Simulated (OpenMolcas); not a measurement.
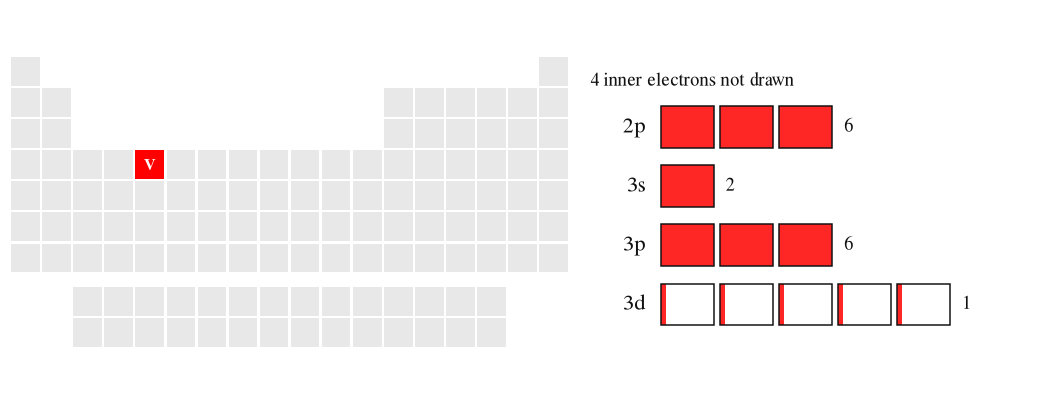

Left, the place of vanadium in the periodic table; right, the outer shells of the leading configuration of the lowest level: a box for each of the 2l + 1 orbitals, shaded by the share of the shell that is filled, with the electron count at the right.

## Multiconfigurational calculation, with input and output: V⁴⁺

System: V⁴⁺, among 6 point charges of −2 e at 1.94 Å, octahedron (Oh), whose field is part of the energies.
Method: state-averaged SS-CASPT2, IPEA shift 0.25, imaginary shift 0.1 hartree, closed shells 3s 3p correlated, active space 1 electron in the shell 3d, basis ANO-RCC-VDZP, DKH2 scalar Hamiltonian, spin-orbit coupling by RASSI with atomic mean-field integrals (OpenMolcas).

### Input file
```
&GATEWAY
Coord
1

V 0.0 0.0 0.0
Basis=ANO-RCC-VDZP
Group=XYZ
NoMove
AngMom=0.0 0.0 0.0
AMFI
XField
3 Angstrom 0
1.940000 0.000000 0.000000 -2.000000
0.000000 1.940000 0.000000 -2.000000
0.000000 0.000000 1.940000 -2.000000
&SEWARD
&RASSCF
FileOrb=start.orb
Symmetry=1
Spin=2
nActEl=1 0 0
Inactive=3 6
Ras2=5 0
CIRoot=5 5 1
SDav=5
CIMx=300
Iter=120 100
PrWF=0.3
OrbListing=Nothing
MaxOrb=0
>>> COPY $Project.JobIph JOB001
&RASSI
NrOfJobIphs=1 5
1 2 3 4 5
IphNames
JOB001
EJob
SpinOrbit
DIPRint=1.0
SOCoupling=1000.0
Subsets=2
Property=9
'ANGMOM' 1 'ANGMOM' 2 'ANGMOM' 3 'MLTPL  1' 1 'MLTPL  1' 2 'MLTPL  1' 3
'AMFI' 1 'AMFI' 2 'AMFI' 3
SOProperty=3
'ANGMOM' 1 'ANGMOM' 2 'ANGMOM' 3
>>> COPY JOB001 $Project.JobIph
&CASPT2
Multistate=5 1 2 3 4 5
NoMult
Frozen=2 3
IPEA=0.25
Imaginary=0.1
MaxIter=60
WThr=0.0 0.3 0.05
PrWF=0.5
NoMix
```

The file start.orb holds starting orbitals from an earlier step. A driver script formed the levels outside the program, from RASSI's spin-orbit matrix and the CASPT2 energies (for multi-state variants, the effective Hamiltonian), averaged over the components of each term or state. The log and the time are those of the CASPT2 step.

Hardware: 1 CPU thread, shared host.

Command:
```bash
OMP_NUM_THREADS=1 MOLCAS_MEM=1689 MOLCAS_PROJECT=a pymolcas a.inp > a.log  # once for each step of the input, in one work folder
```

### Log (extracts)
```
--- CASPT2 ---
Orbital specifications:
      -----------------------

      Symmetry species                           1   2
                                                ag  au
      Frozen orbitals                            2   3
      Inactive orbitals                          1   3
      Active orbitals                            5   0
      Secondary orbitals                         7  13
      Deleted orbitals                           0   0
      Number of basis functions                 15  19
Type of calculation                        SS-CASPT2
      Fock operator                              state-specific
      IPEA shift                                 0.25
      Real shift                                 0.00
      Imaginary shift                            0.10
      The input orbitals will be transformed to quasi-canonical
Reference energy:        -957.7898880396
      E2 (Non-variational):      -0.1939805917
      Shift correction:          -0.0000671963
      E2 (Variational):          -0.1940477880
      Total energy:            -957.9839358277
      Residual norm:              0.0000002773
      Reference weight:           0.96610
      Contributions to the CASPT2 correlation energy
      Active & Virtual Only:         -0.0000000000
      One Inactive Excited:          -0.0366994401
      Two Inactive Excited:          -0.1572811516
Reference energy:        -957.7898880396
      E2 (Non-variational):      -0.1939786542
      Shift correction:          -0.0000671929
      E2 (Variational):          -0.1940458471
      Total energy:            -957.9839338868
      Residual norm:              0.0000002771
      Reference weight:           0.96610
      Contributions to the CASPT2 correlation energy
      Active & Virtual Only:         -0.0000000000
      One Inactive Excited:          -0.0366975113
      Two Inactive Excited:          -0.1572811429
::    CASPT2 Root  1     Total energy:   -957.98393583
::    CASPT2 Root  2     Total energy:   -957.98393389
::    CASPT2 Root  3     Total energy:   -957.98393152
::    CASPT2 Root  4     Total energy:   -957.96266949
::    CASPT2 Root  5     Total energy:   -957.96276425
```

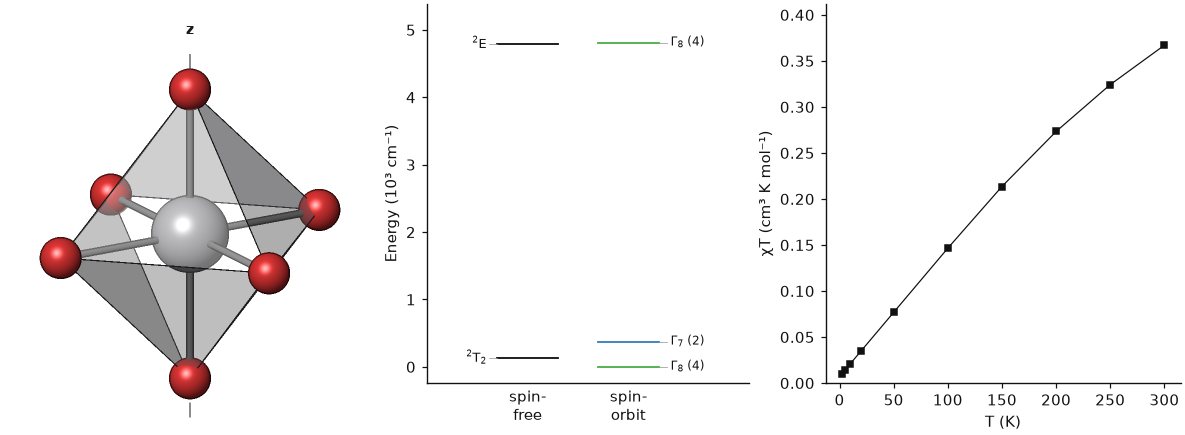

V⁴⁺ (3d) among 6 point charges of −2 e at 1.94 Å, arranged as: octahedron (Oh), with its levels and susceptibility. Labels give the representation in O, Td, D4 or D3 as the site allows (double group for half-integer spin) where it could be assigned and, in brackets, the degeneracy; spin-free states, where drawn, share the zero of the spin-orbit levels. Powder susceptibility by Van Vleck's formula. The ground level is Γ₈, 4-fold degenerate, 100 % from states of spin multiplicity 2. The next level lies at 372 cm⁻¹ (Γ₇). The lowest spin-free state is ²T₂, from the free-ion D term; of the same spin there follows at 4,660 cm⁻¹ (²E) above it. A ligand-field fit to the spin-free states gives |10Dq| = 4,660 cm⁻¹. χT is 0.00993 cm³ K mol⁻¹ at 2 K and 0.367 at 300 K, an effective moment of 1.71 μB.

### Results in brief

| quantity | value |
| --- | --- |
| outcome | converged |
| energy of the lowest spin-free term | −957.98393 hartree |
| energy of the lowest spin-orbit level | −957.98455 hartree |
| CASPT2 correlation energy | −0.1940 hartree |
| largest spread among components of a term | 20.8 cm⁻¹ |
| lowest reference weight | 0.966 |

### Remarks

Limits: point charges lack covalency, field too small at true ligand charges.

The OpenMolcas run behind this took 0.47 s (wall time) on one thread (processor not recorded).
